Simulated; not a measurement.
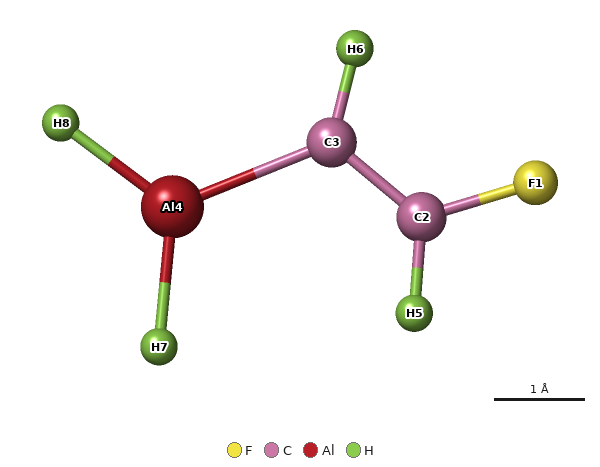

*The input geometry (ball-and-stick view, seen on its broad side; atoms are numbered from 1 in the order of the input). Sticks mark near contacts.*

Bond lengths as drawn: Al–C 1.93 Å, Al–H 1.58 to 1.59 Å, C–C 1.33 Å, C–F 1.34 Å and C–H 1.09 Å.

**Molecular dynamics, with input and output: C2H4AlF**

C2H4AlF, SMILES FC=[CH][AlH2], computed with RKS revPBE-d3bj/def2-SVP.

The geometry comes from this level: PBE0-D4/def2-TZVP. Figures and captions count atoms from 1; the log counts them from 0 in places.

## The input
```yaml
crystal:
  periodic: [false, false, false]
  atoms:
    - {symbol: F, position_ang: [-0.465612, 2.531371, 0.114000]}
    - {symbol: C, position_ang: [-0.140943, 1.282878, -0.238823]}
    - {symbol: C, position_ang: [-0.214132, 0.246559, 0.585996]}
    - {symbol: Al, position_ang: [0.291762, -1.488316, -0.083734]}
    - {symbol: H, position_ang: [0.182607, 1.251481, -1.276284]}
    - {symbol: H, position_ang: [-0.560213, 0.455943, 1.596260]}
    - {symbol: H, position_ang: [0.768774, -1.565111, -1.595499]}
    - {symbol: H, position_ang: [0.229958, -2.771905, 0.842284]}
basis:
  gaussian: {orbitals: def2-SVP}
hamiltonian: {xc: {name: revPBE}, dispersion: d3bj}
md: {timestep: 0.5 fs, n_steps: 20, ensemble: nvt_langevin, temperature: 1500, initial_velocities: maxwell_boltzmann, friction: 0.01, seed: 157}
```

Launched with:
```bash
dft run in.yaml --threads 2 --pin off --events-out ev --progress --plain --max-ram 4352MiB
```

## What the program printed
```
Functional definition: revPBE
  name "revPBE"
  cite "Zhang & Yang, Phys. Rev. Lett. 80, 890 (1998) doi:10.1103/PhysRevLett.80.890"
  cite "Perdew, Burke & Ernzerhof, Phys. Rev. Lett. 77, 3865 (1996) doi:10.1103/PhysRevLett.77.3865"
  parameter kappa = 1.245
  parameter beta = 0.06672455060314922
  exchange = pbe_x(kappa = kappa, mu = beta*pi^2/3)
  correlation = pbe_c(beta = beta)
889 factors; their error is unknown
mean field evaluation 1: about -11435.9528 eV, gradient 5.2e1 eV
mean field evaluation 2: about -11423.1019 eV, gradient 7.8e1 eV
mean field evaluation 4: about -11442.9986 eV, gradient 7.7e0 eV
mean field evaluation 8: about -11443.1007 eV, gradient 2.1e-1 eV
mean field evaluation 16: about -11443.0505 eV, gradient 4.2e-5 eV
mean field -11443.05048384 eV, -420.5243489030 hartree, gradient 4.2e-5 eV, S^2 0.000000; 0 other end points of the search recorded, 0 dependent functions left out
the calculation of the forces begins
reference -11443.05052738 eV, -420.5243505029 hartree; 19, 19 occupied and 61, 61 virtual orbitals, 889 factors
md step     0: t =     0.00 fs  T =  1312.5 K  F+E_penalty+E_count = -11443.37535441 eV  E_kin = 1.357230 eV  (26 SCF iters)
these checks for a lower state are left out or cut short: starts, cluster_reference, orbital_swaps, neighbouring_geometries, increment
889 factors; their error is unknown
mean field -11443.03589473 eV, -420.5238127629 hartree, gradient 1.2e-5 eV, S^2 0.000000; 0 other end points of the search recorded, 0 dependent functions left out
[... from here on the field's lines of each further geometry are left out, up to the last ...]
md step     1: t =     0.50 fs  T =  1339.1 K  F+E_penalty+E_count = -11443.36162563 eV  E_kin = 1.384731 eV  (30 SCF iters, 3 dispersion substeps)
md step     2: t =     1.00 fs  T =  1265.2 K  F+E_penalty+E_count = -11443.33447624 eV  E_kin = 1.308325 eV  (30 SCF iters, 3 dispersion substeps)
md step     3: t =     1.50 fs  T =  1188.9 K  F+E_penalty+E_count = -11443.29392839 eV  E_kin = 1.229376 eV  (30 SCF iters, 3 dispersion substeps)
md step     4: t =     2.00 fs  T =  1179.9 K  F+E_penalty+E_count = -11443.24394097 eV  E_kin = 1.220076 eV  (30 SCF iters, 3 dispersion substeps)
md step     5: t =     2.50 fs  T =  1094.9 K  F+E_penalty+E_count = -11443.18915706 eV  E_kin = 1.132173 eV  (30 SCF iters, 3 dispersion substeps)
md step     6: t =     3.00 fs  T =  1041.2 K  F+E_penalty+E_count = -11443.13479336 eV  E_kin = 1.076730 eV  (31 SCF iters, 3 dispersion substeps)
md step     7: t =     3.50 fs  T =  1094.4 K  F+E_penalty+E_count = -11443.08116295 eV  E_kin = 1.131672 eV  (31 SCF iters, 3 dispersion substeps)
md step     8: t =     4.00 fs  T =  1018.6 K  F+E_penalty+E_count = -11443.03126152 eV  E_kin = 1.053329 eV  (32 SCF iters, 3 dispersion substeps)
md step     9: t =     4.50 fs  T =  1013.3 K  F+E_penalty+E_count = -11442.98830061 eV  E_kin = 1.047831 eV  (31 SCF iters, 3 dispersion substeps)
md step    10: t =     5.00 fs  T =   919.1 K  F+E_penalty+E_count = -11442.95472535 eV  E_kin = 0.950428 eV  (32 SCF iters, 3 dispersion substeps)
md step    11: t =     5.50 fs  T =   879.6 K  F+E_penalty+E_count = -11442.93022326 eV  E_kin = 0.909536 eV  (31 SCF iters, 3 dispersion substeps)
md step    12: t =     6.00 fs  T =   877.6 K  F+E_penalty+E_count = -11442.90806377 eV  E_kin = 0.907474 eV  (32 SCF iters, 3 dispersion substeps)
md step    13: t =     6.50 fs  T =   822.0 K  F+E_penalty+E_count = -11442.88516444 eV  E_kin = 0.850010 eV  (32 SCF iters, 3 dispersion substeps)
md step    14: t =     7.00 fs  T =   782.1 K  F+E_penalty+E_count = -11442.85760715 eV  E_kin = 0.808736 eV  (32 SCF iters, 3 dispersion substeps)
md step    15: t =     7.50 fs  T =   772.0 K  F+E_penalty+E_count = -11442.82384594 eV  E_kin = 0.798354 eV  (32 SCF iters, 3 dispersion substeps)
md step    16: t =     8.00 fs  T =   705.3 K  F+E_penalty+E_count = -11442.78599384 eV  E_kin = 0.729355 eV  (30 SCF iters, 3 dispersion substeps)
md step    17: t =     8.50 fs  T =   659.9 K  F+E_penalty+E_count = -11442.74674211 eV  E_kin = 0.682356 eV  (30 SCF iters, 3 dispersion substeps)
md step    18: t =     9.00 fs  T =   591.4 K  F+E_penalty+E_count = -11442.70678241 eV  E_kin = 0.611595 eV  (30 SCF iters, 3 dispersion substeps)
md step    19: t =     9.50 fs  T =   494.5 K  F+E_penalty+E_count = -11442.66951158 eV  E_kin = 0.511351 eV  (30 SCF iters, 3 dispersion substeps)
the calculation of the forces begins
reference -11442.31201567 eV, -420.4972106982 hartree; 19, 19 occupied and 61, 61 virtual orbitals, 889 factors
889 factors; their error is unknown
mean field evaluation 192: about -11442.3120 eV, gradient 2.8e-3 eV
mean field -11442.31197206 eV, -420.4972090957 hartree, gradient 1.9e-5 eV, S^2 0.000000; 1 other end points of the search recorded, 0 dependent functions left out
the calculation of the forces begins
reference -11442.31201567 eV, -420.4972106982 hartree; 19, 19 occupied and 61, 61 virtual orbitals, 889 factors
md step    20: t =    10.00 fs  T =   450.1 K  F+E_penalty+E_count = -11442.63981647 eV  E_kin = 0.465485 eV  (29 SCF iters, 3 dispersion substeps)
```

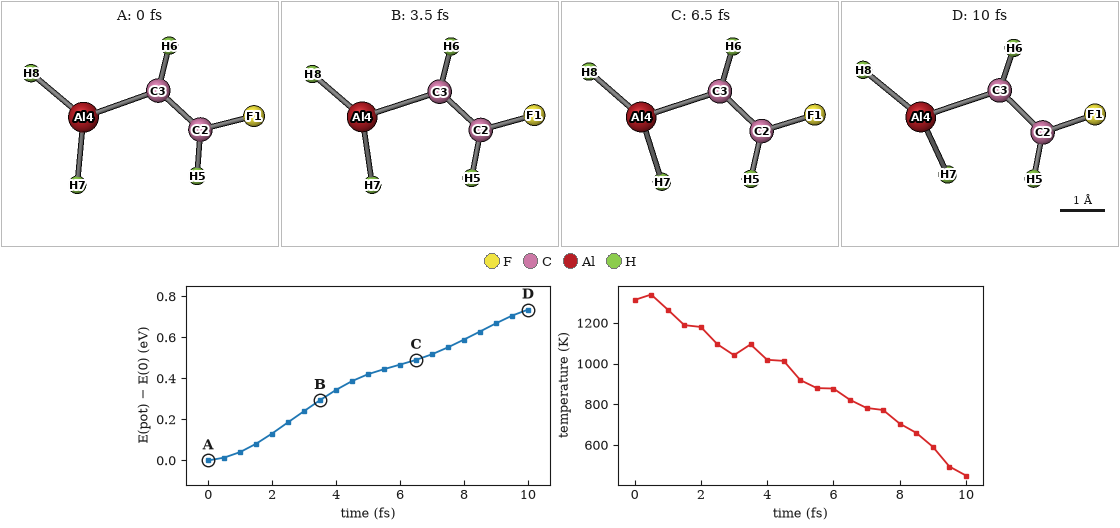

*Frames of the molecular dynamics (ball-and-stick, seen at an oblique angle) above the curves, on which the letters mark them.*

The trajectory kept here has 21 frames over 10 fs. The temperature starts at 1312 K, ranges from 450 to 1339 K and averages 723 K over the second half. The potential energy ends 0.736 eV above its first value. After an unweighted best fit of the last frame on the first, the root-mean-square displacement is 0.30 Å, and H7 has moved furthest (0.58 Å).

```
Total energy: -11442.63986008 eV, -420.5092587580 hartree
Atom 0 at    -0.456540     2.558807     0.150567 Å, force     0.355646    -0.149913    -0.887559 eV/Å
Atom 1 at    -0.076508     1.328670    -0.304995 Å, force    -0.723732    -1.191081     3.110125 eV/Å
Atom 2 at    -0.357425     0.234731     0.502724 Å, force     1.114612     0.551204    -0.884534 eV/Å
Atom 3 at     0.318645    -1.552215    -0.080759 Å, force    -1.426815     0.544354    -0.232985 eV/Å
Atom 4 at     0.638234     1.303489    -1.113375 Å, force     0.079743     0.418770    -1.128162 eV/Å
Atom 5 at    -0.777559     0.547410     1.467715 Å, force    -0.411931    -0.103912     0.199922 eV/Å
Atom 6 at     0.212617    -1.171518    -1.733710 Å, force     0.627655    -0.904363     0.638792 eV/Å
Atom 7 at     0.178418    -2.929048     0.924295 Å, force     0.384821     0.834940    -0.815599 eV/Å
Dipole moment:     0.297628    -0.146773     0.001495 e Å
```

## Trajectory as extended XYZ (Å, eV, eV/Å), 12 of the 21 frames kept, from step=0 to step=20
```
8
Properties=species:S:1:pos:R:3:forces:R:3 step=0 time_fs=0.0 energy=-11443.37535 temperature=1312.5
F    -0.4656    2.5314    0.1140   -0.1429   0.6302   0.1099
C    -0.1409    1.2829   -0.2388   -0.0328   0.7441  -0.3134
C    -0.2141    0.2466    0.5860    0.0692  -1.0723   0.3803
Al    0.2918   -1.4883   -0.0837    0.0242  -0.1649   0.0144
H     0.1826    1.2515   -1.2763    0.2076  -0.0417  -0.6534
H    -0.5602    0.4559    1.5963   -0.1856   0.1046   0.5463
H     0.7688   -1.5651   -1.5955    0.0660  -0.0124  -0.2083
H     0.2300   -2.7719    0.8423   -0.0056  -0.1876   0.1242
8
Properties=species:S:1:pos:R:3:forces:R:3 step=2 time_fs=1.0 energy=-11443.33448 temperature=1265.2
F    -0.4662    2.5340    0.1197   -0.0591   0.4581  -0.1354
C    -0.1364    1.2839   -0.2429    0.1987   1.2275  -0.7526
C    -0.2287    0.2547    0.5711    0.1091  -1.8598   0.8412
Al    0.2961   -1.4972   -0.0787   -0.0745   0.5097  -0.4808
H     0.2519    1.2267   -1.2648    0.0116   0.2049  -0.4488
H    -0.5772    0.4582    1.5793   -0.2818   0.1370   0.6090
H     0.7176   -1.4935   -1.6282    0.0700  -0.1320   0.0273
H     0.2189   -2.7563    0.8277    0.0259  -0.5453   0.3400
8
Properties=species:S:1:pos:R:3:forces:R:3 step=4 time_fs=2.0 energy=-11443.24394 temperature=1179.9
F    -0.4668    2.5366    0.1245    0.0264   0.2908  -0.3390
C    -0.1320    1.2839   -0.2471    0.4774   1.7661  -1.2451
C    -0.2433    0.2618    0.5563    0.0201  -2.5449   1.5879
Al    0.3000   -1.5054   -0.0744   -0.1740   1.1410  -0.9662
H     0.3191    1.2081   -1.2519   -0.2114   0.4041  -0.2254
H    -0.5971    0.4696    1.5693   -0.2708   0.0849   0.3732
H     0.6673   -1.4244   -1.6593    0.0842  -0.2661   0.2808
H     0.2061   -2.7423    0.8185    0.0481  -0.8760   0.5338
8
Properties=species:S:1:pos:R:3:forces:R:3 step=5 time_fs=2.5 energy=-11443.18916 temperature=1094.9
F    -0.4673    2.5384    0.1265    0.0699   0.2077  -0.4278
C    -0.1301    1.2845   -0.2492    0.6406   1.9714  -1.4819
C    -0.2506    0.2645    0.5493   -0.0727  -2.7597   2.0322
Al    0.3018   -1.5093   -0.0729   -0.2386   1.3901  -1.1493
H     0.3521    1.2001   -1.2456   -0.3436   0.4983  -0.0917
H    -0.6082    0.4813    1.5673   -0.2182   0.0124   0.1348
H     0.6391   -1.3929   -1.6735    0.1029  -0.3329   0.3898
H     0.1981   -2.7387    0.8158    0.0597  -0.9873   0.5940
8
Properties=species:S:1:pos:R:3:forces:R:3 step=7 time_fs=3.5 energy=-11443.08116 temperature=1094.4
F    -0.4684    2.5427    0.1298    0.1544   0.0574  -0.5792
C    -0.1257    1.2875   -0.2542    0.9713   2.1172  -1.8379
C    -0.2646    0.2674    0.5368   -0.2476  -2.8674   2.6968
Al    0.3057   -1.5165   -0.0711   -0.4079   1.6950  -1.3225
H     0.4127    1.1885   -1.2385   -0.6454   0.6641   0.2554
H    -0.6343    0.5077    1.5636   -0.0884  -0.1578  -0.3387
H     0.5755   -1.3333   -1.6951    0.1705  -0.4658   0.5288
H     0.1815   -2.7401    0.8175    0.0931  -1.0427   0.5973
8
Properties=species:S:1:pos:R:3:forces:R:3 step=9 time_fs=4.5 energy=-11442.98830 temperature=1013.3
F    -0.4691    2.5461    0.1322    0.2284  -0.0276  -0.6890
C    -0.1193    1.2923   -0.2604    1.1781   1.8767  -1.7424
C    -0.2811    0.2667    0.5265   -0.2822  -2.6357   2.8178
Al    0.3096   -1.5248   -0.0709   -0.5943   1.8217  -1.3585
H     0.4718    1.1857   -1.2271   -0.8894   0.7663   0.4621
H    -0.6605    0.5253    1.5572   -0.0254  -0.2719  -0.6221
H     0.5123   -1.2810   -1.7137    0.2464  -0.5952   0.6458
H     0.1706   -2.7501    0.8278    0.1384  -0.9344   0.4863
8
Properties=species:S:1:pos:R:3:forces:R:3 step=11 time_fs=5.5 energy=-11442.93022 temperature=879.6
F    -0.4683    2.5494    0.1336    0.2920  -0.0880  -0.7686
C    -0.1117    1.2984   -0.2684    1.1366   1.3453  -1.1358
C    -0.2978    0.2631    0.5190   -0.2011  -2.0684   2.5368
Al    0.3125   -1.5327   -0.0714   -0.7886   1.6741  -1.2588
H     0.5199    1.1915   -1.2093   -0.9630   0.7971   0.4047
H    -0.6848    0.5400    1.5497    0.0065  -0.3609  -0.7920
H     0.4529   -1.2432   -1.7359    0.3145  -0.7030   0.7975
H     0.1606   -2.7751    0.8477    0.2030  -0.5961   0.2161
8
Properties=species:S:1:pos:R:3:forces:R:3 step=13 time_fs=6.5 energy=-11442.88516 temperature=822.0
F    -0.4663    2.5522    0.1366    0.3418  -0.1323  -0.8448
C    -0.1028    1.3054   -0.2788    0.8162   0.6584  -0.0805
C    -0.3128    0.2579    0.5145   -0.0294  -1.3110   1.9479
Al    0.3152   -1.5394   -0.0720   -0.9823   1.3790  -1.0486
H     0.5566    1.2074   -1.1870   -0.8357   0.7560   0.1054
H    -0.7110    0.5495    1.5401    0.0306  -0.4062  -0.8658
H     0.3963   -1.2164   -1.7538    0.3852  -0.7860   0.9069
H     0.1548   -2.8102    0.8738    0.2737  -0.1579  -0.1204
8
Properties=species:S:1:pos:R:3:forces:R:3 step=15 time_fs=7.5 energy=-11442.82385 temperature=772.0
F    -0.4645    2.5555    0.1406    0.3748  -0.1697  -0.8902
C    -0.0948    1.3132   -0.2878    0.3917   0.0080   0.9940
C    -0.3274    0.2515    0.5107    0.2172  -0.5819   1.2538
Al    0.3173   -1.5444   -0.0742   -1.1569   1.1025  -0.8191
H     0.5873    1.2307   -1.1624   -0.6192   0.6791  -0.2626
H    -0.7331    0.5538    1.5271   -0.0008  -0.4037  -0.8011
H     0.3374   -1.1951   -1.7607    0.4647  -0.8462   0.9201
H     0.1560   -2.8466    0.8940    0.3285   0.2119  -0.3949
8
Properties=species:S:1:pos:R:3:forces:R:3 step=16 time_fs=8.0 energy=-11442.78599 temperature=705.3
F    -0.4634    2.5568    0.1429    0.3802  -0.1761  -0.9005
C    -0.0912    1.3168   -0.2918    0.1726  -0.2496   1.4763
C    -0.3343    0.2485    0.5081    0.3619  -0.3120   0.8921
Al    0.3181   -1.5464   -0.0754   -1.2304   0.9711  -0.7080
H     0.6014    1.2446   -1.1493   -0.4846   0.6311  -0.4632
H    -0.7426    0.5536    1.5172   -0.0514  -0.3732  -0.6867
H     0.3099   -1.1858   -1.7608    0.5027  -0.8718   0.9038
H     0.1585   -2.8659    0.9025    0.3489   0.3804  -0.5139
8
Properties=species:S:1:pos:R:3:forces:R:3 step=18 time_fs=9.0 energy=-11442.70678 temperature=591.4
F    -0.4602    2.5587    0.1472    0.3742  -0.1742  -0.8957
C    -0.0835    1.3237   -0.2984   -0.3100  -0.7296   2.3728
C    -0.3467    0.2417    0.5037    0.6895   0.1728   0.1120
Al    0.3193   -1.5492   -0.0779   -1.3438   0.7384  -0.5083
H     0.6219    1.2747   -1.1271   -0.1672   0.5226  -0.8630
H    -0.7604    0.5503    1.4948   -0.1898  -0.2712  -0.3495
H     0.2557   -1.1699   -1.7546    0.5753  -0.9117   0.8285
H     0.1704   -2.9017    0.9149    0.3718   0.6529  -0.6969
8
Properties=species:S:1:pos:R:3:forces:R:3 step=20 time_fs=10.0 energy=-11442.63982 temperature=450.1
F    -0.4565    2.5588    0.1506    0.3556  -0.1499  -0.8876
C    -0.0765    1.3287   -0.3050   -0.7237  -1.1911   3.1101
C    -0.3574    0.2347    0.5027    1.1146   0.5512  -0.8845
Al    0.3186   -1.5522   -0.0808   -1.4268   0.5444  -0.2330
H     0.6382    1.3035   -1.1134    0.0797   0.4188  -1.1282
H    -0.7776    0.5474    1.4677   -0.4119  -0.1039   0.1999
H     0.2126   -1.1715   -1.7337    0.6277  -0.9044   0.6388
H     0.1784   -2.9290    0.9243    0.3848   0.8349  -0.8156
```

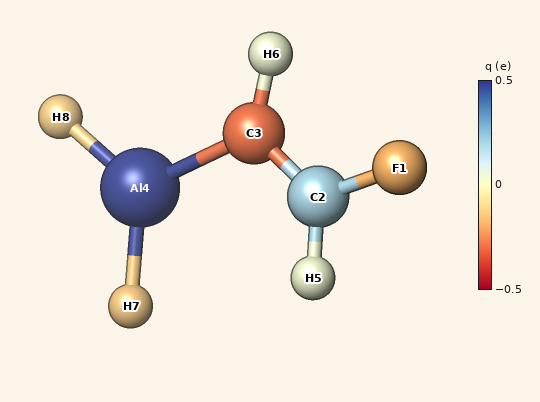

*Mulliken charges, as the colour of each atom (ball-and-stick view, seen at a tilt; atoms are numbered from 1 in the order of the input).*

By element: F −0.18, C −0.29 to +0.20, Al +0.48 and H −0.14 to +0.04 e.

## Results in brief

```json
{"quantity": "outcome", "value": "finished"}
{"quantity": "mean temperature over the second half", "value": "723 K"}
{"quantity": "trajectory", "value": "20 steps, 10 fs"}
{"quantity": "ensemble", "value": "nvt_langevin"}
{"quantity": "temperature in the input", "value": "1500 K"}
{"quantity": "time step", "value": "0.5 fs"}
{"quantity": "potential energy (last step)", "value": "−11442.6399 eV"}
{"quantity": "mean-field energy (last step)", "value": "−11442.3120 eV"}
{"quantity": "dispersion energy (last step)", "value": "−0.3278 eV"}
{"quantity": "SCF solution under orbital rotations (last step)", "value": "stable"}
{"quantity": "largest force (length of the vector) (last step)", "value": "3.408 eV/Å"}
{"quantity": "dipole moment (last step)", "value": "1.59 D"}
{"quantity": "hardware", "value": "2 threads of Arm Neoverse N1, 23 GiB of memory available, shared host"}
{"quantity": "wall time", "value": "39 s (CPU time 75 s)"}
{"quantity": "peak memory", "value": "0.14 GiB"}
```

## Notes

So short a trajectory is not equilibrated. The logged temperature at the start can lie below the typed one, since it is counted over all degrees of freedom. The temperature stays far from the 1500 K of the thermostat over the second half: the run isn't equilibrated.
